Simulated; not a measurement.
Run report: LaAu2Si2, single-point calculation

The run: single-point calculation of LaAu2Si2 (I4/mmm, 5 atoms in the cell). Method and program: DFT r2SCAN, scalar-relativistic, plane waves, PAW, no spin polarisation.

The structure derives from an entry of the Crystallography Open Database. Figures and captions count atoms from 1; the log counts them from 0 in places.

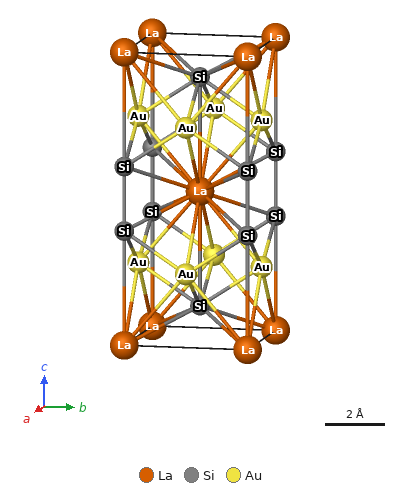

*The input geometry (ball-and-stick view of the cell 2 times as large as that of the calculation, set on its symmetry axes, seen slightly off an axis).*

### Key numbers

| quantity | value |
| --- | --- |
| outcome | converged |
| space group (tolerance 0.01 Å) | I4/mmm (139) |
| electrons treated | 57 |
| free energy | −33873.2074 eV |
| Fermi energy | 15.246 eV |
| gap on the k-point mesh | none (metallic) |
| largest force (length of the vector) | 1.194 eV/Å |
| hardware | 2 threads of Arm Neoverse N1, 98 GiB of memory available, shared host |
| wall time | 24 s (CPU time 47 s) |
| peak memory | 0.67 GiB |

### Notes

Spin–orbit coupling is left out, which matters for Au.

### Input file
```yaml
crystal:
  lattice:
    - [4.337, 0.0, 0.0]
    - [0.0, 4.337, 0.0]
    - [-2.1685, -2.1685, 5.09]
  atoms:
    - { symbol: La, position: [0.0, 0.0, 0.0] }
    - { symbol: Si, position: [0.39, 0.39, 0.78] }
    - { symbol: Si, position: [0.61, 0.61, 0.22] }
    - { symbol: Au, position: [0.25, 0.75, 0.5] }
    - { symbol: Au, position: [0.75, 0.25, 0.5] }
basis:
  ecutwfc: 500
  fft_grid_basis: typed
kpoints:
  mp_grid: { grid: [8, 8, 8] }
hamiltonian:
  xc: r2scan
  pseudopotentials: { kind: paw }
scf:
  occupations: { method: gaussian, width: 0.05 }
  n_extra_bands: 6
output:
  forces: true
  stress: false
  eigenvalues: true
  bader: false
  write_density: false
  volumetric_format: npy
  band_densities:
    - { e_range: [-0.25, 0.25] }
    - { e_range: [-1.2, 0.0] }
    - { e_range: [0.0, 1.2] }
    - { e_range: [-7.88, -5.24] }
    - { e_range: [-5.24, -2.62] }
    - { e_range: [-12.02, -8.5] }
    - { e_range: [-17.65, -17.18] }
  dos:
    e_range: [-30, 8]
    de: 0.02
    method: { smearing: { sigma: 0.03, scheme: gaussian } }
    projected: { site_lists: { Au: [Au], La: [La], Si: [Si] } }
checkpoint:
  read: start.run
  write: ck
  compress: false
  write_wavefunctions: false
  write_every: 100000
```

Launched with:
```bash
dft run input.yaml --threads 2 --pin off --max-ram 4096MiB --backend cpu --events-out ev --progress --plain --runs-dir out
```

### Log
```
La: projections on atomic orbitals take those of the free atom [Kr 4d10] 4f0 5s2 5p6 5d1 6s2, of charge +0.00 (hamiltonian.pseudopotentials.projection_atoms); the dataset's partial waves leave at most 1.9e-5 of an orbital's norm unspanned inside its sphere
scf.n_extra_bands = 6 over 29 filled bands (N_el = 57.0): the run solves 35 bands
Engine: dft, aarch64-unknown-linux-gnu
Pseudopotentials: kind: paw
Pseudopotential: La, paw, valence charge 11, recommended cutoff 500 eV (meta_gga), La.paw
Pseudopotential: Si, paw, valence charge 4, recommended cutoff 500 eV (meta_gga), Si.paw
Pseudopotential: Au, paw, valence charge 19, recommended cutoff 500 eV (meta_gga), Au.paw
Functional definition: r2SCAN
  parameter k0 = 0.174
  parameter k1 = 0.065
  parameter a1 = 4.9479
  exchange = r2scan_x(k0 = k0, k1 = k1, a1 = a1)
  correlation = r2scan_c
Crystal: 5 atoms, lattice volume = 95.741 Å³
Basis set: ecut = 500 eV, 2427 PW (Γ), exchange–correlation on 128×128×180 points (64 copies of the dense FFT grid, shifted against one another)
Bands: 35, of which v1, the nominal top of the filled ones, is band 29 counted from 1 (28 counted from 0)
Symmetry: 16 space group operations
Space group: I4/mmm (ITA 139), of the structure as read, at distance tolerance 4.6e-5 Å
k-points: 59 of 512
Non-local potential: La, projectors of the file, l = 0: 3, l = 1: 2, l = 2: 2, l = 3: 3
Non-local potential: Si, projectors of the file, l = 0: 2, l = 1: 2, l = 2: 2
Non-local potential: Au, projectors of the file, l = 0: 3, l = 1: 2, l = 2: 2, l = 3: 1
PAW form: soft (Blöchl's): semilocal exchange-correlation on the pseudo side does not see the compensation charge
PAW frozen core: La, regenerated for the run's functional (the file was generated under x = pbe(κ = 0.804, μ = 0.2195149727645171), c = pbe(β = 0.06672455060314922))
PAW frozen core: Si, regenerated for the run's functional (the file was generated under x = pbe(κ = 0.804, μ = 0.2195149727645171), c = pbe(β = 0.06672455060314922))
PAW frozen core: Au, regenerated for the run's functional (the file was generated under x = pbe(κ = 0.804, μ = 0.2195149727645171), c = pbe(β = 0.06672455060314922))
PAW one-centre angular grid: La, 974 points (default); XC on 160 Gauss nodes
PAW one-centre angular grid: Si, 302 points (default); XC on 160 Gauss nodes
PAW one-centre angular grid: Au, 590 points (default); XC on 160 Gauss nodes
Initial density: read from a saved state, or passed on in memory by an earlier SCF of this step, an earlier step, the calling program or the single point that the run made first
Stability of the state it starts from, as read at its close in the unpolarized treatment: not read negative (Ritz values of 1 − χ₀K, real part plus size of imaginary part, from 1.0 to 1.1, by its mixing steps under the symmetry group of the SCF that read it)
Initial wavefunctions: pseudopotential atomic-orbital guess
Functional: x = r2scan, c = r2scan; τ floored in thin density (d = 2e-4 eV/Å³)
iter 1 solved again at ethr=2.03e-7 eV; its pass at ethr=3.10e-3 eV (dr2=1.16e-4 eV) is discarded
SCF iter   1: F=—  HF=-33873.207369 eV  |F-HF|=—  |Δ(HF+E_count)|=         —  Δρ=3.21e-6  dr2=1.93e-8  dr2_τ=5.28e-10  ethr=2.03e-7  ⟨swp⟩=3.3  Hψ=13807  notcnv=0
eigensolver tolerance schedule: the retry pair's looser diagonalisation over-reported the residual by 5989.53 of it (diagonalisation noise at 0.65 of the residual, at the tolerance the schedule requests for it); recorded, not acted on — ethr = c·dr2/N_el stays at c = 1.0e-1
preconditioner: auto → Kerker (q_TF=auto, 2.502 Å⁻¹)  [metal: Δε(μ)=0.045 eV  Ē_g=9.118 eV  σ=0.050 eV  W_gap=0.40  n_scr=32 (ndim 8)  ℏωp=23.7 eV  f_vac=0.000  D(μ)=2.79/eV (n_scr^D=14)]
SCF iter   2: F=—  HF=-33873.207369 eV  |F-HF|=—  |Δ(HF+E_count)|=   2.16e-7  Δρ=2.23e-6  dr2=1.18e-8  dr2_τ=1.14e-10  ethr=3.39e-11  ⟨swp⟩=8.1  Hψ=10603  notcnv=0
SCF iter   3: F=-33873.207369 eV  HF=-33873.207369 eV  |F-HF|=8.73e-11  |Δ(HF+E_count)|=  9.31e-10  Δρ=9.31e-7  dr2=1.13e-9  dr2_τ=3.72e-10  ethr=2.07e-11  ⟨swp⟩=2.0  Hψ=6636  notcnv=0
SCF 1 converged in 3 iterations: F = -33873.207369 eV  dr2 = 1.13e-9
  greatest PAW one-centre occupation: 1.003 electrons in one spin orbital (limit 2), on the Au atom at site 4 (counted from 0), in its partial waves of l = 0
NSCF: frozen V_eff on 5 k-points
SCF converged after 3 iterations
Free energy (F): -33873.207369 eV
Harris-Foulkes:  -33873.207369 eV  (|F-HF|=8.73e-11)
Internal energy: -33873.203878 eV  (E = F + TS)
E sigma→0 (E₀):  -33873.205624 eV
Entropy (-TS):   -0.003491 eV (-0.698 meV/atom)
Fermi energy:    15.246427 eV
--- Per-component energies (eV) ---
  E_band       = -633.617848
  E_kinetic    = 1486.181854
  E_local      = -5708.323412  (includes V_loc(G=0)·N_el)
  E_nonlocal   = 288.879489
  E_hartree    = 2469.978061
  E_xc         = -675.754851
  E_vxc        = -881.301927  (∫ρ·V_xc dr)
  E_paw        = -25936.010885  (= ΣΔE_a)
  E_vpaw       = -814.183081  (= ΣTr[D̂ρ^β])
  E_aug_tail   = 0.001610  (compensation charges beyond the density's cutoff)
  E_vtau       = 55.170649  (kinetic-family band-sum trace: ∫τ·v_τ [+ j·A + Jᵃ·Aᵃ] dr)
  E_ewald      = -5797.718744
  E_core_change = -0.437001  (= ΣΔE_core)
  E_smearing   = -0.003491  (= −TS)
  E_closure    = 0.000000  (closes the sum)
  Σ components = -33873.207369   (vs F -33873.207369, Δ=0.00e0)
--- Forces (eV/Å), atoms counted from 1 ---
  atom   1  La    -0.00000000     0.00000000     0.00000000
  atom   2  Si     0.00000000     0.00000000    -1.19409381
  atom   3  Si     0.00000000     0.00000000     1.19409381
  atom   4  Au    -0.00000000     0.00000000     0.00000000
  atom   5  Au     0.00000000     0.00000000    -0.00000000
  max |Σ_I F_I| component: 2.32e-16 eV/Å
--- Band table (eV; the first three rows and the last of 59) ---
  k-point 0: bands = ["-93.6004", "-93.5970", "-44.4563", "-44.4563", "-44.4522", "-44.4414", "-44.4007", "-44.4007", "-18.7208", "-2.1517", "-2.0072", "-2.0072", "3.2533", "6.2802", "7.3878", "8.3514", "8.5829", "8.5829", "9.9911", "9.9911", "10.0883", "10.6855", "10.7527", "11.2602", "11.7164", "12.9819", "12.9819", "14.0736", "15.0313", "15.0313", "15.7700", "17.4584", "17.5513", "17.6031", "17.6602"]
  k-point 1: bands = ["-93.6004", "-93.5970", "-44.4563", "-44.4563", "-44.4522", "-44.4414", "-44.4007", "-44.4007", "-18.7204", "-2.1699", "-2.0058", "-2.0058", "3.3632", "6.0495", "7.5538", "8.3543", "8.5569", "8.5569", "9.9745", "9.9745", "10.0111", "10.2793", "10.7532", "11.7164", "11.7579", "12.9682", "12.9682", "14.1506", "15.2797", "15.2797", "15.9229", "17.4215", "17.5486", "17.5931", "17.6665"]
  k-point 2: bands = ["-93.6004", "-93.5970", "-44.4563", "-44.4563", "-44.4522", "-44.4414", "-44.4006", "-44.4006", "-18.7195", "-2.2125", "-2.0022", "-2.0022", "3.6646", "5.6131", "7.7882", "8.3616", "8.4982", "8.4982", "9.7419", "9.8422", "9.9260", "9.9260", "10.7539", "11.7163", "12.6297", "12.9872", "12.9872", "14.2883", "15.8990", "15.8990", "16.3445", "17.3313", "17.5415", "17.5462", "17.6887"]
  k-point 58: bands = ["-93.5987", "-93.5987", "-44.4621", "-44.4621", "-44.4467", "-44.4467", "-44.3957", "-44.3957", "-18.6917", "-2.2409", "-2.2409", "-2.1046", "4.5071", "6.7081", "7.6718", "7.6718", "9.4708", "9.4708", "9.4995", "9.5922", "9.5922", "10.2159", "10.3078", "10.3083", "11.8255", "12.5389", "12.5389", "12.8103", "12.8103", "16.8703", "17.1232", "17.1232", "17.5139", "17.5139", "17.5671"]
--- Band densities, each state counted as filled ---
  window                                       electrons  max residual (eV)  cut levels
  e_range: [-0.25, 0.25]                        0.617188             1.2e-4           0
  e_range: [-1.2, 0]                            1.558594             4.2e-6           0
  e_range: [0, 1.2]                             2.082031             1.4e-4           0
  e_range: [-7.88, -5.24]                      15.554688             7.3e-7           0
  e_range: [-5.24, -2.62]                       7.847656             6.6e-7           0
  e_range: [-12.02, -8.5]                       4.000000             6.0e-7           0
  e_range: [-17.65, -17.18]                     6.000000             7.1e-7           0
```

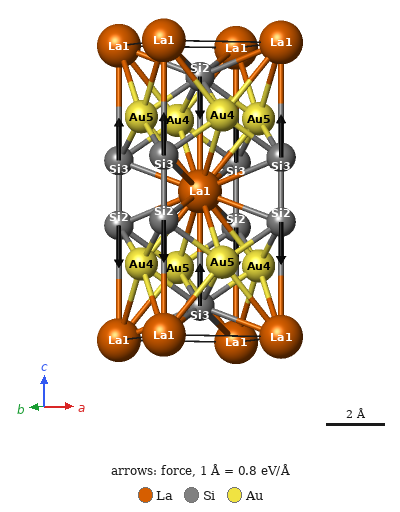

*Forces on the atoms as black arrows (ball-and-stick view of the cell 2 times as large as that of the calculation, set on its symmetry axes, seen at an oblique angle; atoms are numbered from 1 in the order of the input).*

The largest act on Si2, Si3 (1.19 eV/Å). The geometry is not a stationary point of this energy.

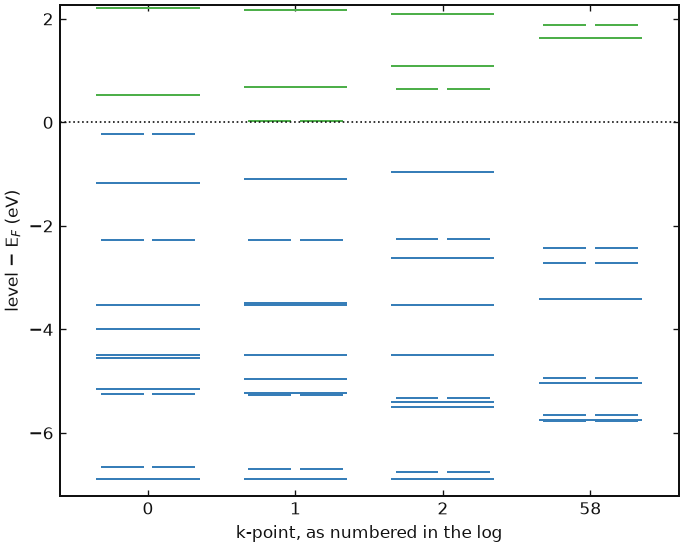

*Kohn–Sham levels near the Fermi level (dotted) at the few k-points that the log prints; levels within 0.02 eV of each other stand side by side.*

The system is metallic on the full mesh.
